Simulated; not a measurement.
# KVF3: parallel and opposed starts

Wanted: the moments of KVF3 and the energy of each order that was tried.

Program: an electronic-structure code. Level of theory: r²SCAN with U = 1.6 eV on V d; plane-wave spin-polarised DFT, collinear, default PAW files, self-consistent single point. Results are calculated unless marked as measured.

**1. Starting point**

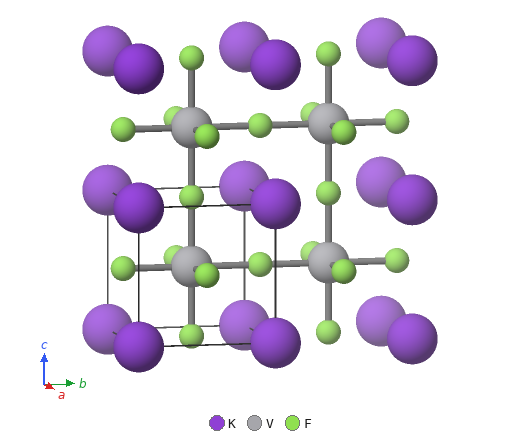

The cell as given, slightly off an axis (potassium purple, vanadium grey, fluorine green). 1×2×2 cells are drawn. Some periodic images of atoms are drawn too.

**2. Run 1 (ferro +)**

The first start has every moment pointing the same way.

input.yaml reads:

```yaml
crystal:
  lattice:
    - [4.131, 0.0, 0.0]
    - [0.0, 4.131, 0.0]
    - [0.0, 0.0, 4.131]
  atoms:
    - { symbol: K, position: [0.0, 0.0, 0.0] }
    - { symbol: V, position: [0.5, 0.5, 0.5], spin: 2.0 }
    - { symbol: F, position: [0.5, 0.5, 0.0] }
    - { symbol: F, position: [0.0, 0.5, 0.5] }
    - { symbol: F, position: [0.5, 0.0, 0.5] }
magnetization:
  spin_polarized: true
kpoints:
  mp_grid: { grid: [8, 8, 8] }
hamiltonian:
  xc: r2scan
  hubbard:
    sites: [{ species: V, l: d, u_eff: 1.6 }]
    projectors: ortho-atomic
scf:
  occupations: { method: fermi_dirac, width: 0.05 }
checkpoint:
  write: ground.run
  compress: false
  write_wavefunctions: false
  write_every: 100000
```

Started as:

```sh
$ dft run input.yaml --threads 4 --pin off --max-ram 8192MiB --backend cpu --events-out ev --progress --plain --runs-dir out
```

Numbers of over 12 decimals in the logs are rounded to 6 here.

What it wrote:

```text
Engine: dft, aarch64-unknown-linux-gnu
Pseudopotentials: kind: paw
Pseudopotential: K, paw, valence charge 9, recommended cutoff 500 eV (meta_gga), K.paw
Pseudopotential: V, paw, valence charge 13, recommended cutoff 500 eV (meta_gga), V.paw
Pseudopotential: F, paw, valence charge 7, recommended cutoff 500 eV (meta_gga), F.paw
Functional definition: r2SCAN
  parameter k0 = 0.174
  parameter k1 = 0.065
  parameter a1 = 4.9479
  exchange = r2scan_x(k0 = k0, k1 = k1, a1 = a1)
  correlation = r2scan_c
Crystal: 5 atoms, lattice volume = 70.496 Å³
Basis set: ecut = 500 eV, 1791 PW (Γ), exchange–correlation on 128×128×128 points (64 copies of the dense FFT grid, shifted against one another)
Bands: 28, of which v1, the nominal top of the filled ones, is band 22 counted from 1 (21 counted from 0)
Symmetry: 48 space group operations
Space group: Pm-3m (ITA 221), of the structure as read, at distance tolerance 4.1e-5 Å
Magnetic group: BNS 221.92 (UNI 1594), of the structure as read, at distance tolerance 4.1e-5 Å
k-points: 35 of 512
Non-local potential: K, projectors of the file, l = 0: 3, l = 1: 2, l = 2: 2
Non-local potential: V, projectors of the file, l = 0: 3, l = 1: 2, l = 2: 3, l = 3: 1
Non-local potential: F, projectors of the file, l = 0: 2, l = 1: 2, l = 2: 1
PAW form: soft (Blöchl's): semilocal exchange-correlation on the pseudo side does not see the compensation charge
PAW frozen core: K, regenerated for the run's functional (the file was generated under x = pbe(κ = 0.804, μ = 0.219515), c = pbe(β = 0.066725))
PAW frozen core: V, regenerated for the run's functional (the file was generated under x = pbe(κ = 0.804, μ = 0.219515), c = pbe(β = 0.066725))
PAW frozen core: F, regenerated for the run's functional (the file was generated under x = pbe(κ = 0.804, μ = 0.219515), c = pbe(β = 0.066725))
PAW one-centre angular grid: K, 302 points (default); XC on 160 Gauss nodes
PAW one-centre angular grid: V, 590 points (default); XC on 160 Gauss nodes
PAW one-centre angular grid: F, 302 points (default); XC on 160 Gauss nodes
Initial density: superposition of atomic densities (chi_scale 0.1, normalization cell, long waves kept (reshape's long-wave potential 0.00 eV rms))
Starting moments: Σ|m| = 2 μB on 1 of 5 sites
Initial wavefunctions: pseudopotential atomic-orbital guess
Functional: x = r2scan, c = r2scan; τ floored in thin density (d = 2e-4 eV/Å³)
SCF iter   1: F=—  HF=-6900.708160 eV  |F-HF|=—  |Δ(HF+E_count)|=         —  Δρ=1.61e-1 (↑1.61e-1 ↓9.78e-2)  dr2=4.28e1  dr2_τ=3.07e-1  dr2_m=1.42e0  M=3.000 μB ∫|m|=3.276 μB  β_m=1.00  ethr=3.10e-3  ⟨swp⟩=6.3  Hψ=8272  notcnv=0
preconditioner: auto → Kerker (q_TF=auto, 2.513 Å⁻¹)  [metal: Δε(μ)=0.012 eV  Ē_g=12.873 eV  σ=0.050 eV  W_gap=0.06  n_scr=18 (ndim 8)  ℏωp=25.4 eV  f_vac=0.000  D(μ)=4.64/eV (n_scr^D=56)]
spin=Collinear: Kerker preconditioning applied to the charge; magnetization (m = ρ↑ − ρ↓) channel mixes plain (no charge-response kernel on spin).
SCF iter   2: F=—  HF=-6894.257369 eV  |F-HF|=—  |Δ(HF+E_count)|=    6.45e0  Δρ=4.42e-2 (↑4.42e-2 ↓2.95e-2)  dr2=3.80e0  dr2_τ=1.08e-1  dr2_m=1.44e-1  M=3.000 μB ∫|m|=3.123 μB  β_m=1.00  ethr=3.10e-3  ⟨swp⟩=3.0  Hψ=4665  notcnv=0  defer=106  κ⁻¹=1.0e0(r=1)
preconditioner: auto → Resta (q_TF=auto, 2.513 Å⁻¹)  ε∞=3.9  [insulator: Δε(μ)=0.450 eV  Ē_g=15.027 eV  σ=0.050 eV  W_gap=0.98  n_scr=18 (ndim 8)  ℏωp=25.4 eV  f_vac=0.001  D(μ)=0.03/eV (n_scr^D=0)  ε∞_Penn≈3.9]
spin=Collinear: Resta preconditioning applied to the charge; magnetization (m = ρ↑ − ρ↓) channel mixes plain (no charge-response kernel on spin).
SCF iter   3: F=—  HF=-6894.525144 eV  |F-HF|=—  |Δ(HF+E_count)|=   2.68e-1  Δρ=2.36e-2 (↑2.36e-2 ↓1.69e-2)  dr2=1.15e0  dr2_τ=1.11e-2  dr2_m=2.25e-2  M=3.000 μB ∫|m|=3.069 μB  β_m=1.00  ethr=3.10e-3  ⟨swp⟩=2.6  Hψ=3849  notcnv=0  defer=109  κ⁻¹=5.1e-3(r=2)
SCF iter   4: F=—  HF=-6894.767913 eV  |F-HF|=—  |Δ(HF+E_count)|=   2.43e-1  Δρ=1.37e-2 (↑1.37e-2 ↓7.97e-3)  dr2=1.69e-1  dr2_τ=1.00e-2  dr2_m=1.21e-2  M=3.000 μB ∫|m|=3.046 μB  β_m=1.20  ethr=2.68e-3  ⟨swp⟩=3.5  Hψ=4664  notcnv=0  defer=96
Mixer restart at iter 4: flushing history
spin-set hold released at iteration 4 (site moments contracting): the magnetisation degrees of freedom join the quasi-Newton model from the next iteration; the mixer history was flushed
SCF iter   5: F=—  HF=-6894.984372 eV  |F-HF|=—  |Δ(HF+E_count)|=   2.16e-1  Δρ=6.77e-3 (↑5.84e-3 ↓6.77e-3)  dr2=6.23e-2  dr2_τ=2.04e-3  dr2_m=4.35e-4  M=3.000 μB ∫|m|=3.046 μB  β_m=1.20  ethr=3.92e-4  ⟨swp⟩=2.5  Hψ=3373  notcnv=0  defer=119  κ⁻¹=1.0e0(r=1)
SCF iter   6: F=—  HF=-6895.127056 eV  |F-HF|=—  |Δ(HF+E_count)|=   1.43e-1  Δρ=2.30e-3 (↑2.27e-3 ↓2.30e-3)  dr2=8.66e-3  dr2_τ=3.01e-4  dr2_m=1.85e-4  M=3.000 μB ∫|m|=3.041 μB  β_m=1.20  ethr=1.45e-4  ⟨swp⟩=3.2  Hψ=3759  notcnv=0  defer=119  κ⁻¹=1.5e-1(r=2)
SCF iter   7: F=—  HF=-6895.156186 eV  |F-HF|=—  |Δ(HF+E_count)|=   2.91e-2  Δρ=1.19e-3 (↑1.18e-3 ↓1.19e-3)  dr2=2.89e-3  dr2_τ=8.58e-5  dr2_m=2.43e-5  M=3.000 μB ∫|m|=3.039 μB  β_m=1.20  ethr=2.01e-5  ⟨swp⟩=2.1  Hψ=3211  notcnv=0  defer=122  κ⁻¹=2.5e-2(r=3)
SCF iter   8: F=—  HF=-6895.161395 eV  |F-HF|=—  |Δ(HF+E_count)|=   5.21e-3  Δρ=4.41e-4 (↑4.41e-4 ↓4.33e-4)  dr2=5.34e-4  dr2_τ=1.09e-5  dr2_m=4.45e-6  M=3.000 μB ∫|m|=3.037 μB  β_m=1.20  ethr=6.72e-6  ⟨swp⟩=2.0  Hψ=3580  notcnv=0  defer=122  κ⁻¹=2.3e-3(r=4)
SCF iter   9: F=—  HF=-6895.161593 eV  |F-HF|=—  |Δ(HF+E_count)|=   1.98e-4  Δρ=2.82e-4 (↑2.72e-4 ↓2.82e-4)  dr2=2.20e-4  dr2_τ=4.32e-6  dr2_m=5.04e-7  M=3.000 μB ∫|m|=3.037 μB  β_m=1.20  ethr=1.24e-6  ⟨swp⟩=2.0  Hψ=3086  notcnv=0  defer=122  κ⁻¹=4.0e-4(r=5)
SCF iter  10: F=—  HF=-6895.161853 eV  |F-HF|=—  |Δ(HF+E_count)|=   2.60e-4  Δρ=8.96e-5 (↑7.57e-5 ↓8.96e-5)  dr2=9.99e-6  dr2_τ=4.45e-7  dr2_m=5.08e-7  M=3.000 μB ∫|m|=3.037 μB  β_m=1.20  ethr=5.11e-7  ⟨swp⟩=2.0  Hψ=3028  notcnv=0  defer=122  κ⁻¹=6.5e-5(r=6)
SCF iter  11: F=—  HF=-6895.161872 eV  |F-HF|=—  |Δ(HF+E_count)|=   1.88e-5  Δρ=4.57e-5 (↑4.57e-5 ↓4.31e-5)  dr2=2.44e-6  dr2_τ=1.08e-7  dr2_m=5.15e-8  M=3.000 μB ∫|m|=3.037 μB  β_m=1.20  ethr=2.32e-8  ⟨swp⟩=2.1  Hψ=3029  notcnv=0  defer=122  κ⁻¹=1.8e-5(r=7)
SCF iter  12: F=—  HF=-6895.161874 eV  |F-HF|=—  |Δ(HF+E_count)|=   2.15e-6  Δρ=2.13e-5 (↑2.13e-5 ↓2.01e-5)  dr2=6.72e-7  dr2_τ=1.49e-8  dr2_m=4.56e-9  M=3.000 μB ∫|m|=3.037 μB  β_m=1.20  ethr=5.68e-9  ⟨swp⟩=2.0  Hψ=3279  notcnv=0  defer=122  κ⁻¹=1.4e-6(r=8)
SCF iter  13: F=—  HF=-6895.161874 eV  |F-HF|=—  |Δ(HF+E_count)|=   2.68e-7  Δρ=1.18e-5 (↑1.11e-5 ↓1.18e-5)  dr2=2.20e-7  dr2_τ=4.93e-9  dr2_m=3.38e-9  M=3.000 μB ∫|m|=3.037 μB  β_m=1.20  ethr=1.56e-9  ⟨swp⟩=2.2  Hψ=2614  notcnv=0  defer=122  κ⁻¹=1.4e-6(r=8)
SCF iter  14: F=-6895.161874 eV  HF=-6895.161874 eV  |F-HF|=1.62e-8  |Δ(HF+E_count)|=   1.46e-7  Δρ=3.03e-6 (↑3.02e-6 ↓3.03e-6)  dr2=1.77e-8  dr2_τ=5.20e-10  dr2_m=8.18e-11  M=3.000 μB ∫|m|=3.037 μB  ethr=2.33e-10  ⟨swp⟩=8.3  Hψ=6704  notcnv=0
SCF 1 converged in 14 iterations: F = -6895.161874 eV  dr2 = 1.77e-8
  greatest PAW one-centre occupation: 1.006 electrons in one spin orbital (limit 2), on the V atom at site 1 (counted from 0), in its partial waves of l = 1
this state was not tested for a lower state beside it, because the mixer in use, unlike msr1, does not test its closes by its own steps (another_mixer; see scf.mixing.algorithm and scf.lower_state_search)
SCF converged after 14 iterations
Magnetization: 3.0000 μB (23.0000 up, 20.0000 down)
Absolute magnetization: 3.0361 μB (∫|ρ↑−ρ↓|, with the PAW one-centre terms)
Spin contamination: 0.0031 ħ² per cell (⟨S²⟩ above its minimum at these occupations)
Per-site moments (μB) at R_I (Å): [(0.00212643, 1.204936), (2.265756, 0.85201875), (0.028970, 0.85201875), (0.028970, 0.85201875), (0.028970, 0.85201875)]
Free energy (F): -6895.161874 eV
Harris-Foulkes:  -6895.161874 eV  (|F-HF|=1.62e-8)
Internal energy: -6895.161874 eV  (E = F + TS)
E sigma→0 (E₀):  -6895.161874 eV
Fermi energy:    9.048628 eV
--- Per-component energies (eV) ---
  E_band       = -450.627696
  E_kinetic    = 1215.459952
  E_local      = -3694.422918  (includes V_loc(G=0)·N_el)
  E_nonlocal   = 195.099143
  E_hartree    = 1475.841375
  E_xc         = -498.102953
  E_vxc        = -718.522023  (∫ρ·V_xc dr)
  E_hubbard    = 0.382835  (on-site DFT+U / exact-exchange correction)
  E_vhub       = -2.038615  (the Hubbard potential's part of the band-sum identity)
  E_paw        = -2525.075149  (= ΣΔE_a)
  E_vpaw       = -447.034906  (= ΣTr[D̂ρ^β])
  E_aug_tail   = 0.003432  (compensation charges beyond the density's cutoff)
  E_vtau       = 49.146126  (kinetic-family band-sum trace: ∫τ·v_τ [+ j·A + Jᵃ·Aᵃ] dr)
  E_ewald      = -3063.791452
  E_core_change = -0.556141  (= ΣΔE_core)
  E_smearing   = -0.000000  (= −TS)
  E_closure    = -0.000000  (closes the sum)
  Σ components = -6895.161874   (vs F -6895.161874, Δ=0.00e0)
Occupation matrices written to <dir>
```

The job ended after 6.2 s (4 threads of Arm Neoverse V2, shared host; peak memory 0.66 GiB; 23 s of CPU time).

Site moment by atom:

| atom | site moment (μB) |
| --- | --- |
| K1 | 0.00 |
| V2 | 2.27 |
| F3 | 0.03 |
| F4 | 0.03 |
| F5 | 0.03 |

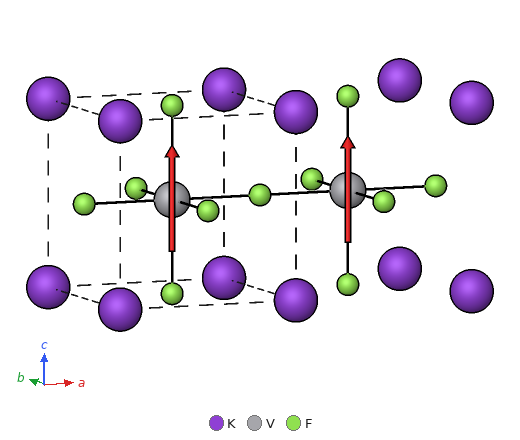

Site moment as arrows, the longest 2.27 μB. Up and down stand for the sign. Arrows give size and sign along the axis of quantisation, drawn up and down the page. 2×1×1 cells are drawn. Some periodic images of atoms are drawn too.

The run ends ferromagnetic, with moments up to 2.27 μB.

**3. Order 2, typed as antiferro q=(1/2,1/2,1/2) +−**

Wavevectors q are in fractions of the reciprocal vectors of the first cell as typed.

Now an order with opposed moments, at the same cutoff and smearing.

To compare like with like, the orbital state of the lowest run so far is carried over.

The cell is doubled to 10 atoms to hold this order.

input.yaml reads:

```yaml
crystal:
  lattice:
    - [8.262, 0.0, 0.0]
    - [4.131, 4.131, 0.0]
    - [4.131, 0.0, 4.131]
  atoms:
    - { symbol: K, position: [0.0, 0.0, 0.0] }
    - { symbol: K, position: [0.5, 0.0, 0.0] }
    - { symbol: V, position: [0.75, 0.5, 0.5], spin: 2.0 }
    - { symbol: V, position: [0.25, 0.5, 0.5], spin: -2.0 }
    - { symbol: F, position: [0.0, 0.5, 0.0] }
    - { symbol: F, position: [0.5, 0.5, 0.0] }
    - { symbol: F, position: [0.5, 0.5, 0.5] }
    - { symbol: F, position: [0.0, 0.5, 0.5] }
    - { symbol: F, position: [0.0, 0.0, 0.5] }
    - { symbol: F, position: [0.5, 0.0, 0.5] }
magnetization:
  spin_polarized: true
kpoints:
  mp_grid: { grid: [4, 8, 8] }
hamiltonian:
  xc: r2scan
  hubbard:
    occupation_matrices:
      a1_more:
        matrix:
          - [0.1071, 0.0, 0.0, 0.0, 0.0]
          - [0.0, 0.9969, 0.0, 0.0, 0.0]
          - [0.0, 0.0, 0.9969, 0.0, 0.0]
          - [0.0, 0.0, 0.0, 0.1071, 0.0]
          - [0.0, 0.0, 0.0, 0.0, 0.9969]
      a1_less:
        matrix:
          - [0.0959, 0.0, 0.0, 0.0, 0.0]
          - [0.0, 0.0362, 0.0, 0.0, 0.0]
          - [0.0, 0.0, 0.0362, 0.0, 0.0]
          - [0.0, 0.0, 0.0, 0.0959, 0.0]
          - [0.0, 0.0, 0.0, 0.0, 0.0362]
    sites:
      - { site: 2, l: d, u_eff: 1.6, starting_ns: [{ spin: up, occupation_matrix: a1_more }, { spin: down, occupation_matrix: a1_less }] }
      - { site: 3, l: d, u_eff: 1.6, starting_ns: [{ spin: up, occupation_matrix: a1_less }, { spin: down, occupation_matrix: a1_more }] }
    projectors: ortho-atomic
scf:
  occupations: { method: fermi_dirac, width: 0.05 }
  lower_state_search: "off"
checkpoint:
  write: ground.run
  compress: false
  write_wavefunctions: false
  write_every: 100000
```

What it wrote:

```text
[...]
Crystal: 10 atoms, lattice volume = 140.992 Å³
Basis set: ecut = 500 eV, 3527 PW (Γ), exchange–correlation on 256×180×180 points (64 copies of the dense FFT grid, shifted against one another)
Bands: 55, of which v1, the nominal top of the filled ones, is band 43 counted from 1 (42 counted from 0)
Symmetry: 48 space group operations
[...]
k-points: 19 of 256
[...]
Starting moments: Σ|m| = 4 μB on 2 of 10 sites
Starting magnetic order: antiferromagnet; a translation exchanges its spin sublattices: spin-degenerate at every k-point
[...]
SCF iter   1: F=-13736.052190 eV  HF=-13802.235840 eV  |F-HF|=6.62e1  |Δ(HF+E_count)|=         —  Δρ=1.25e-1 (↑1.25e-1 ↓1.25e-1)  dr2=7.44e1  dr2_τ=5.34e-1  dr2_m=2.20e0  M=0.000 μB ∫|m|=5.906 μB  β_m=1.00  ethr=3.10e-3  ⟨swp⟩=7.1  Hψ=4122  notcnv=0  defer=4
[...]
SCF iter  14: F=-13790.389487 eV  HF=-13790.389487 eV  |F-HF|=3.59e-8  |Δ(HF+E_count)|=   1.00e-7  Δρ=1.73e-6 (↑1.73e-6 ↓1.73e-6)  dr2=8.86e-9  dr2_τ=3.93e-10  dr2_m=9.10e-10  M=0.000 μB ∫|m|=5.946 μB  ethr=2.79e-11  ⟨swp⟩=2.0  Hψ=1938  notcnv=0
SCF 1 converged in 14 iterations: F = -13790.389487 eV  dr2 = 8.86e-9
[...]
SCF converged after 14 iterations
Magnetization: 0.0000 μB (43.0000 up, 43.0000 down)
Absolute magnetization: 5.9339 μB (∫|ρ↑−ρ↓|, with the PAW one-centre terms)
[...]
Per-site moments (μB) at R_I (Å): [(-3.203279419211748e-16, 1.204936), (3.2032794192117474e-16, 1.204936), (2.259856, 0.85201875), (-2.259856, 0.85201875), (6.910213189007024e-17, 0.85201875), (-6.91021318900703e-17, 0.85201875), (5.690663649358907e-17, 0.85201875), (-7.908942732676538e-17, 0.85201875), (1.8649997346966166e-17, 0.85201875), (-1.864999734696626e-17, 0.85201875)]
Free energy (F): -13790.389487 eV
[...]
Internal energy: -13790.389487 eV  (E = F + TS)
E sigma→0 (E₀):  -13790.389487 eV
Fermi energy:    8.952528 eV
[...]
--- Specified on-site occupations, and those of the state reported ---
  electrons in the specified blocks: 7.0106 specified, 7.0219 found
  site 3 (l=d) ↑: largest change of an orbital's occupation 0.0031; electrons 0.3004 specified, 0.3072 found; spectral distance 0.0057
  site 2 (l=d) ↓: largest change of an orbital's occupation 0.0031; electrons 0.3004 specified, 0.3072 found; spectral distance 0.0057
[...]
Occupation matrices written to <dir>
```

Elapsed: 13 s, on 4 threads; peak memory 1.3 GiB; 51 s of CPU time.

Site moment by atom:

| atom | site moment (μB) |
| --- | --- |
| K1 | 0.00 |
| K2 | 0.00 |
| V3 | 2.26 |
| V4 | -2.26 |
| F5 | 0.00 |
| F6 | 0.00 |
| F7 | 0.00 |
| F8 | 0.00 |
| F9 | 0.00 |
| F10 | 0.00 |

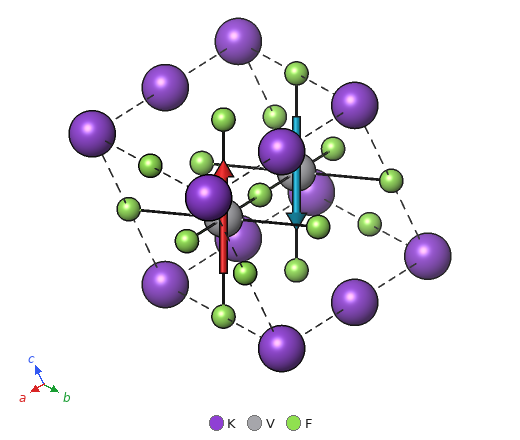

Site moment as arrows, the longest 2.26 μB. Up and down stand for the sign. Arrows give size and sign along the axis of quantisation, drawn up and down the page. The two directions have two colours. Some periodic images of atoms are drawn too.

The run ends antiferromagnetic, with moments up to 2.26 μB, 6.57 meV an atom below the first run in free energy.

**4. Start 3: antiferro q=(0,0,1/2) +−**

A self-consistent run from these starting moments shows which magnetic state they lead to.

The shells start from the occupation matrices of the lowest run so far, in the hope that the orders share one orbital state.

The cell is doubled to 10 atoms to hold this order.

This run holds the same structure in another cell (a 8.262 → 4.131 Å, b 5.842 → 4.131 Å, c 5.842 → 8.262 Å, α 60.0 → 90.0°, β 45.0 → 90.0°, γ 45.0 → 90.0°).

input.yaml reads:

```yaml
crystal:
  lattice:
    - [4.131, 0.0, 0.0]
    - [0.0, 4.131, 0.0]
    - [0.0, 0.0, 8.262]
  atoms:
    - { symbol: K, position: [0.0, 0.0, 0.0] }
    - { symbol: K, position: [0.0, 0.0, 0.5] }
    - { symbol: V, position: [0.5, 0.5, 0.25], spin: 2.0 }
    - { symbol: V, position: [0.5, 0.5, 0.75], spin: -2.0 }
    - { symbol: F, position: [0.5, 0.5, 0.0] }
    - { symbol: F, position: [0.5, 0.5, 0.5] }
    - { symbol: F, position: [0.0, 0.5, 0.25] }
    - { symbol: F, position: [0.0, 0.5, 0.75] }
    - { symbol: F, position: [0.5, 0.0, 0.25] }
    - { symbol: F, position: [0.5, 0.0, 0.75] }
magnetization:
  spin_polarized: true
kpoints:
  mp_grid: { grid: [8, 8, 4] }
hamiltonian:
  xc: r2scan
  hubbard:
    occupation_matrices:
      a1_more:
        matrix:
          - [0.1086, 0.0, 0.0, 0.0, 0.0]
          - [0.0, 0.9955, 0.0, 0.0, 0.0]
          - [0.0, 0.0, 0.9955, 0.0, 0.0]
          - [0.0, 0.0, 0.0, 0.1086, 0.0]
          - [0.0, 0.0, 0.0, 0.0, 0.9955]
      a1_less:
        matrix:
          - [0.0946, 0.0, 0.0, 0.0, 0.0]
          - [0.0, 0.0393, 0.0, 0.0, 0.0]
          - [0.0, 0.0, 0.0393, 0.0, 0.0]
          - [0.0, 0.0, 0.0, 0.0946, 0.0]
          - [0.0, 0.0, 0.0, 0.0, 0.0393]
    sites:
      - { site: 2, l: d, u_eff: 1.6, starting_ns: [{ spin: up, occupation_matrix: a1_more }, { spin: down, occupation_matrix: a1_less }] }
      - { site: 3, l: d, u_eff: 1.6, starting_ns: [{ spin: up, occupation_matrix: a1_less }, { spin: down, occupation_matrix: a1_more }] }
    projectors: ortho-atomic
scf:
  occupations: { method: fermi_dirac, width: 0.05 }
  lower_state_search: "off"
checkpoint:
  write: ground.run
  compress: false
  write_wavefunctions: false
  write_every: 100000
```

What it wrote:

```text
[...]
Crystal: 10 atoms, lattice volume = 140.992 Å³
Basis set: ecut = 500 eV, 3591 PW (Γ), exchange–correlation on 128×128×256 points (64 copies of the dense FFT grid, shifted against one another)
Bands: 55, of which v1, the nominal top of the filled ones, is band 43 counted from 1 (42 counted from 0)
Symmetry: 16 space group operations
[...]
k-points: 45 of 256
[...]
Free energy (F): -13790.345709 eV
[...]
Internal energy: -13790.345709 eV  (E = F + TS)
E sigma→0 (E₀):  -13790.345709 eV
Fermi energy:    9.100680 eV
[...]
--- Specified on-site occupations, and those of the state reported ---
  electrons in the specified blocks: 7.0216 specified, 7.0145 found
[...]
Occupation matrices written to <dir>
[key lines of the parts left out:]
SCF converged after 14 iterations
Magnetization: 0.0000 μB (43.0000 up, 43.0000 down)
```

Run time: 17 s. Hardware: 4 threads; peak memory 1.3 GiB; 68 s of CPU time.

Site moment by atom:

| atom | site moment (μB) |
| --- | --- |
| K1 | 0.00 |
| K2 | 0.00 |
| V3 | 2.26 |
| V4 | -2.26 |
| F5 | 0.00 |
| F6 | 0.00 |
| F7 | 0.03 |
| F8 | -0.03 |
| F9 | 0.03 |
| F10 | -0.03 |

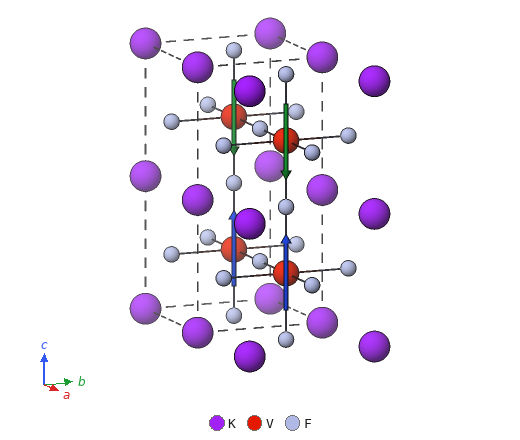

Site moment as arrows, the longest 2.26 μB. Up and down stand for the sign. Arrows give size and sign along the axis of quantisation, drawn up and down the page. The two directions have two colours. 2×1×1 cells are drawn. Some periodic images of atoms are drawn too.

The run ends antiferromagnetic, with moments up to 2.26 μB, 2.20 meV an atom below the first run in free energy.

(Continued in part 2 of 2.)

[Logs and program files are shortened in this print: banners, set-up blocks, solver, clock and traceback lines can be left out without a mark of their own.]

[Logs are printed without paths, hosts, clocks, repeated set-up lines and the standing remarks that a program may print on its own settings, such as how far it seeks lower states.]

[Hosts, paths, dates, database ids (printed as entryN), source tags and the programs' standing remarks are cut or masked in the printed files.]

[Where a cell is said to come from a database of computed structures, the database is the Materials Project.]
